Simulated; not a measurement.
## W₁₆HSe₃₁: single-point calculation (part 1 of 2)

System: W₁₆HSe₃₁ (defect cell, 48 atoms in the cell).
Method: DFT PBE, scalar-relativistic, plane waves, PAW, spin-polarised.

The structure derives from a Materials Project entry.

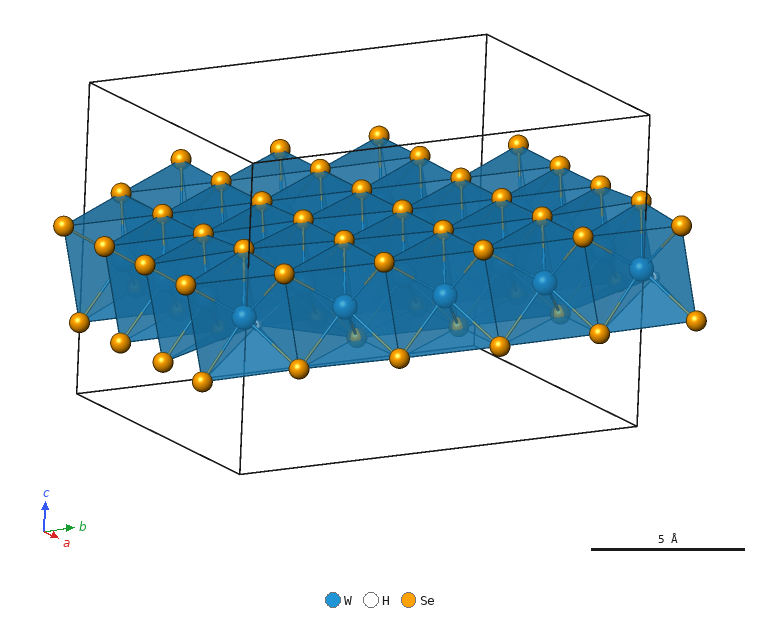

*The structure (polyhedral view of the cell of the calculation, with the vacuum cut short, seen slightly off an axis; polyhedra are completed across the faces of the cell). An atom can appear more than once, as a periodic image.*

The input
```yaml
crystal:
  lattice:
    - [-6.635875, 11.493672, 1.0e-06]
    - [6.635876, 11.493672, 2.0e-06]
    - [1.658969, 2.873418, -16.658142]
  atoms:
    - { symbol: W, position: [0.5013738399, 0.0009151935, -0.002758534] }
    - { symbol: W, position: [0.5027707711, 0.2500760393, -0.0003283451] }
    - { symbol: W, position: [0.7593665548, -0.0007901653, 0.0019944194], spin: 0.05 }
    - { symbol: W, position: [-0.0081826375, -0.0020479544, 0.0024076393], spin: 0.08 }
    - { symbol: W, position: [-0.002707972, 0.2495962357, -0.000377844] }
    - { symbol: W, position: [-0.0003118729, 0.5005221837, -0.0019716688] }
    - { symbol: W, position: [-0.0004332858, 0.7514161337, -0.000190955], spin: 0.01 }
    - { symbol: W, position: [0.2485286079, 0.0007484685, -0.0026532811] }
    - { symbol: W, position: [0.2501680463, 0.2500919933, -0.0022515431], spin: 0.01 }
    - { symbol: W, position: [0.2501801563, 0.5005113694, -0.0019279806] }
    - { symbol: W, position: [0.5006303289, 0.4997620097, -0.001797774] }
    - { symbol: W, position: [0.4997485367, 0.7510655033, -0.0033200391], spin: 0.01 }
    - { symbol: W, position: [0.7502275478, 0.2468040664, 0.0052574063], spin: 0.23 }
    - { symbol: W, position: [0.7497837646, 0.4998193893, -0.0018112395] }
    - { symbol: W, position: [0.7507608142, 0.7519923469, -0.0027737067] }
    - { symbol: W, position: [0.2479878599, 0.7517924252, -0.0026543547] }
    - { symbol: H, position: [0.8315687057, 0.0991556213, 0.9497549142], spin: 0.02 }
    - { symbol: Se, position: [0.333171085, 0.1093461421, 0.896835916] }
    - { symbol: Se, position: [0.335756802, 0.3575862297, 0.8982242357] }
    - { symbol: Se, position: [0.333379895, 0.6087040746, 0.8972790278] }
    - { symbol: Se, position: [0.5918763316, 0.1078813638, 0.8999517508], spin: 0.01 }
    - { symbol: Se, position: [0.5899046671, 0.3533620166, 0.8994936777] }
    - { symbol: Se, position: [0.8314210073, 0.3530680527, 0.8997501563] }
    - { symbol: Se, position: [0.8334663744, 0.6087061335, 0.8972577063] }
    - { symbol: Se, position: [0.8355882057, 0.8632818371, 0.898162825] }
    - { symbol: Se, position: [0.0754426773, 0.1071325087, 0.9001051721], spin: 0.01 }
    - { symbol: Se, position: [0.0818967838, 0.3574559064, 0.8982526142] }
    - { symbol: Se, position: [0.0827440763, 0.6099338587, 0.8981172768] }
    - { symbol: Se, position: [0.0769733357, 0.863149887, 0.8980548] }
    - { symbol: Se, position: [0.3317677815, 0.8598719008, 0.8964522011] }
    - { symbol: Se, position: [0.5837453476, 0.6080458459, 0.8969660097] }
    - { symbol: Se, position: [0.5840599736, 0.8599004686, 0.8964247261] }
    - { symbol: Se, position: [0.8328339828, 0.0573799873, 0.1083296451], spin: -0.01 }
    - { symbol: Se, position: [0.3338812775, 0.0579580638, 0.0975161502] }
    - { symbol: Se, position: [0.3335795791, 0.3082022565, 0.0986549633] }
    - { symbol: Se, position: [0.3330028577, 0.559751588, 0.0980233228] }
    - { symbol: Se, position: [0.5860476641, 0.0569062319, 0.0990747037], spin: 0.02 }
    - { symbol: Se, position: [0.5813668343, 0.3102635071, 0.1021355129] }
    - { symbol: Se, position: [0.8326735983, 0.3100655408, 0.1018723082] }
    - { symbol: Se, position: [0.8325508042, 0.5599033234, 0.0979187669] }
    - { symbol: Se, position: [0.8323423278, 0.80874322, 0.1005580437] }
    - { symbol: Se, position: [0.0825051737, 0.0566758239, 0.0992667593], spin: 0.02 }
    - { symbol: Se, position: [0.0832889369, 0.3081243134, 0.0985461967] }
    - { symbol: Se, position: [0.0837902792, 0.5575069831, 0.0991421914] }
    - { symbol: Se, position: [0.0842471762, 0.8081403015, 0.1010140998] }
    - { symbol: Se, position: [0.332848465, 0.8093012861, 0.0973739945] }
    - { symbol: Se, position: [0.5827203694, 0.5598915795, 0.0981237803] }
    - { symbol: Se, position: [0.5834242995, 0.8093783549, 0.0972211806] }
magnetization:
  spin_polarized: true
basis:
  ecutwfc: 420
  fft_grid_basis: typed
kpoints:
  mp_grid: { grid: [1, 1, 1] }
hamiltonian:
  xc: pbe
  pseudopotentials: { kind: paw }
scf:
  occupations: { method: gaussian, width: 0.05 }
  n_extra_bands: 18
output:
  forces: true
  stress: false
  eigenvalues: true
  bader: false
  write_density: false
  volumetric_format: npy
  populations: true
  band_densities:
    - { e_range: [-0.78, -0.17] }
    - { e_range: [0.17, 0.78] }
    - { e_range: [-0.21, -0.15] }
    - { e_range: [0.15, 0.32] }
    - { e_range: [2.63, 3.09] }
    - { e_range: [-3.55, -3.41] }
  dos:
    e_range: [-30, 8]
    de: 0.02
    method: { smearing: { sigma: 0.03, scheme: gaussian } }
    projected: { site_lists: { H: [H], Se: [Se], W: [W] } }
checkpoint:
  read: start.run
  write: ck
  compress: false
  write_wavefunctions: false
  write_every: 100000
```

Run on 8 threads of Intel Xeon (Granite Rapids), 32 GiB of memory available, shared host.

Command:
```bash
dft run input.yaml --threads 8 --pin off --max-ram 16384MiB --backend cpu --events-out ev --progress --plain --runs-dir out
```

Output
```
Warning: the band count 379 (scf.n_extra_bands) hosts the net moment |M| = 0.4600 μB (N_el = 721) but caps the reachable moment at 2·n_bands − N_el = 37.0000 μB, below the 433 bands that the automatic rule leaves for it — a moment growing past the seed, or the majority channel's smearing tail, pins there with fewer empty majority states than that count leaves; raise or omit scf.n_extra_bands unless the cap is intended
Warning: checkpoint.read: spin seed differs: saved cbae27c34dd1…, current 995f6fb8b3b5…; the loaded state replaces the seed-built initial guess (but the starting_ns of a DFT+U solve that opens without the state's occupation matrices), so the run may converge into the producing seed's basin, or, where the symmetry group that follows from this deck's starting moments and starting_ns does not hold the saved magnetisation, lose that magnetisation at its first build. Where atoms have moved since the state was saved, this difference can also decide whether moments are moved with them. A self-consistent run of this deck without the state starts from its starting moments and, under a DFT+U term, its starting_ns
scf.n_extra_bands = 18 over 361 filled bands (N_el = 721.0): the run solves 379 bands
Engine: dft, x86_64-unknown-linux-gnu
Pseudopotentials: kind: paw
Pseudopotential: W, paw, valence charge 14, recommended cutoff 420 eV (normal), W.paw
Pseudopotential: H, paw, valence charge 1, recommended cutoff 420 eV (normal), H.paw
Pseudopotential: Se, paw, valence charge 16, recommended cutoff 420 eV (normal), Se.paw
Functional definition: PBE
  parameter kappa = 0.804
  parameter beta = 0.06672455060314922
  exchange = pbe_x(kappa = kappa, mu = beta*pi^2/3)
  correlation = pbe_c(beta = beta)
Crystal: 48 atoms, lattice volume = 2541.052 Å³
Basis set: ecut = 420 eV, 49711 PW (Γ), exchange–correlation on 180×180×240 points (8 copies of the dense FFT grid, shifted against one another)
Bands: 379, of which v1, the nominal top of the filled ones, is band 361 counted from 1 (360 counted from 0)
Symmetry: 1 space group operations
Space group: P1 (ITA 1), of the structure as read, at distance tolerance 1.4e-4 Å
Magnetic group: BNS 1.1 (UNI 1), of the structure as read, at distance tolerance 1.4e-4 Å
k-points: 1
Non-local potential: W, projectors of the file, l = 0: 3, l = 1: 2, l = 2: 2, l = 3: 1
Non-local potential: H, projectors of the file, l = 0: 2, l = 1: 1
Non-local potential: Se, projectors of the file, l = 0: 2, l = 1: 2, l = 2: 3, l = 3: 1
PAW form: soft (Blöchl's): semilocal exchange-correlation on the pseudo side does not see the compensation charge
PAW one-centre angular grid: W, 590 points (default); XC on 64 Gauss nodes
PAW one-centre angular grid: H, 110 points (default); XC on 64 Gauss nodes
PAW one-centre angular grid: Se, 590 points (default); XC on 64 Gauss nodes
Initial density: read from a saved state, or passed on in memory by an earlier SCF of this step, an earlier step, the calling program or the single point that the run made first
Stability of the state it starts from, as read at its close in the collinear treatment: not read negative (Ritz values of 1 − χ₀K, real part plus size of imaginary part, from 0.98 to 1.0, by its mixing steps under no symmetry); its run was given moments
Starting moments: Σ|m| = 0.48 μB on 12 of 48 sites; this step starts from the density that it was given
Initial wavefunctions: pseudopotential atomic-orbital guess
Functional: x = pbe(κ = 0.804, μ = 0.2195149727645171), c = pbe(β = 0.06672455060314922)
iter 1 solved again at ethr=4.52e-8 eV; its pass at ethr=3.10e-3 eV (dr2=3.26e-4 eV) is discarded
SCF iter   1: F=—  HF=-335739.548215 eV  |F-HF|=—  |Δ(HF+E_count)|=         —  Δρ=4.50e-7 (↑4.50e-7 ↓3.57e-7)  dr2=3.80e-8  dr2_m=3.98e-10  M=1.000 μB ∫|m|=1.246 μB  β_m=0.30  ethr=4.52e-8  ⟨swp⟩=5.0  Hψ=5411  notcnv=0
eigensolver tolerance schedule: the retry pair's looser diagonalisation over-reported the residual by 8578.54 of it (diagonalisation noise at 0.14 of the residual, at the tolerance the schedule requests for it); recorded, not acted on — ethr = c·dr2/N_el stays at c = 1.0e-1
preconditioner: auto → Resta (q_TF=auto, 2.212 Å⁻¹)  ε∞=3.9  [insulator: Δε(μ)=0.355 eV  Ē_g=7.255 eV  σ=0.050 eV  W_gap=1.00  n_scr=456 (ndim 8)  ℏωp=12.4 eV  f_vac=0.605  D(μ)=0.00/eV (n_scr^D=0)  ε∞_Penn≈3.9  vacuum switching on, ρ_ref=3.8e-3 e/Å³]
spin=Collinear: Resta preconditioning applied to the charge; magnetization (m = ρ↑ − ρ↓) channel mixes plain (no charge-response kernel on spin).
SCF iter   2: F=—  HF=-335739.548331 eV  |F-HF|=—  |Δ(HF+E_count)|=   1.16e-4  Δρ=2.78e-7 (↑2.41e-7 ↓2.78e-7)  dr2=1.23e-8  dr2_m=2.55e-10  M=1.000 μB ∫|m|=1.246 μB  β_m=0.27  ethr=5.27e-12  ⟨swp⟩=9.0  Hψ=3564  notcnv=0
SCF iter   3: F=-335739.548331 eV  HF=-335739.548331 eV  |F-HF|=4.77e-9  |Δ(HF+E_count)|=   2.10e-9  Δρ=1.88e-7 (↑1.79e-7 ↓1.88e-7)  dr2=3.45e-9  dr2_m=2.07e-10  M=1.000 μB ∫|m|=1.246 μB  ethr=1.71e-12  ⟨swp⟩=1.0  Hψ=1706  notcnv=0
SCF 1 converged in 3 iterations: F = -335739.548331 eV  dr2 = 3.45e-9
  greatest PAW one-centre occupation: 1.000 electrons in one spin orbital (limit 2), on the Se atom at site 37 (counted from 0), in its partial waves of l = 2
NSCF: frozen V_eff on 1 k-points
SCF converged after 3 iterations
Magnetization: 1.0000 μB (361.0000 up, 360.0000 down)
Absolute magnetization: 1.2477 μB (∫|ρ↑−ρ↓|, with the PAW one-centre terms)
Spin contamination: 0.0060 ħ² per cell (⟨S²⟩ above its minimum at these occupations)
Per-site moments (μB) at R_I (Å): [(0.00012012607952638628, 1.0466575428436182), (0.00041483286157774753, 1.0436522481511177), (0.05479585960080702, 0.8362871596438864), (0.0783910171416314, 0.8426246783824504), (-0.003663688952051378, 1.0440337121117096), (0.004267179865004647, 1.0483744745172339), (0.012712023247150256, 1.0449206468931396), (1.0104431960642471e-6, 1.0465049931130674), (0.01470027489788483, 1.0480100145963165), (0.0028553602430766946, 1.0483363484980313), (0.0032657542678970297, 1.0487627378233895), (0.0068200377074647935, 1.050482948718679), (0.23050923821606525, 0.8555269650745444), (0.002743169772423021, 1.0483346280188899), (0.0012465409154839074, 1.049572947312173), (0.0017942829301723666, 1.049862952783608), (0.023226080041895084, 0.8362871596438864), (0.0034868650229304184, 1.0488329668285732), (-0.0005982725442598577, 1.050577784976304), (0.0002563556143251419, 1.0490741976331874), (0.009802184897308174, 1.047992814218145), (0.0026757125272298724, 1.0436522481511177), (0.0032427624346846357, 1.0440337121117096), (0.0006230117700133094, 1.049070912939196), (0.0028135655842131896, 1.0454019366634044), (0.009496501633339564, 1.0478616063624722), (-0.0006603572404199973, 1.050707440949077), (0.0007813837468993364, 1.0497290611421932), (0.001987828295697233, 1.0449206468931396), (0.00018130703283482366, 1.0492006566680843), (0.0010563897350257792, 1.0504725381309943), (0.00012569820832894466, 1.0492722832465378), (-0.006548452657374614, 1.0476513276039923), (0.0017975248952057255, 1.0480100145963165), (-0.00061845037532953, 1.0515631395980194), (0.00032359813800888245, 1.0483363484980313), (0.01967878269050779, 1.0504373150997242), (0.0030061446094820374, 1.0413529378077622), (0.004677756552696357, 1.0437900822902848), (0.0005336259800956212, 1.0483744745172339), (0.0009582316451952371, 1.0391249619962926), (0.01898181657568264, 1.0504128798262007), (-0.0005996215811542257, 1.051537313580765), (-0.0005445017711820899, 1.0510409913184222), (-0.0011582617791893286, 1.036906823936331), (-0.0003627388263198916, 1.0465049931130674), (-0.00032477821052524146, 1.0483346280188899), (-0.00030711252559760885, 1.0466575428436182)]
Free energy (F): -335739.548331 eV
Harris-Foulkes:  -335739.548331 eV  (|F-HF|=4.77e-9)
Internal energy: -335739.548331 eV  (E = F + TS)
E sigma→0 (E₀):  -335739.548331 eV
Entropy (-TS):   -0.000000 eV (-0.000 meV/atom)
Fermi energy:    2.445055 eV
--- Per-component energies (eV) ---
  E_band       = -21089.406646
  E_kinetic    = 10889.687836
  E_local      = -494233.076730  (includes V_loc(G=0)·N_el)
  E_nonlocal   = -18439.472394
  E_hartree    = 241400.123994
  E_xc         = -7510.869076
  E_vxc        = -6876.868172  (∫ρ·V_xc dr)
  E_paw        = -196259.265603  (= ΣΔE_a)
  E_vpaw       = 4770.125529  (= ΣTr[D̂ρ^β])
  E_aug_tail   = -0.020432  (compensation charges beyond the density's cutoff)
  E_ewald      = 128413.344073
  E_smearing   = -0.000000  (= −TS)
  E_closure    = 0.000000  (closes the sum)
  Σ components = -335739.548331   (vs F -335739.548331, Δ=0.00e0)
```

Cost: the run behind this (48 atoms in its input, 3 SCF iterations) needed 39 s of wall time on 8 threads of Intel Xeon 6975P-C (Granite Rapids). The machine was shared, and the program was a development build.
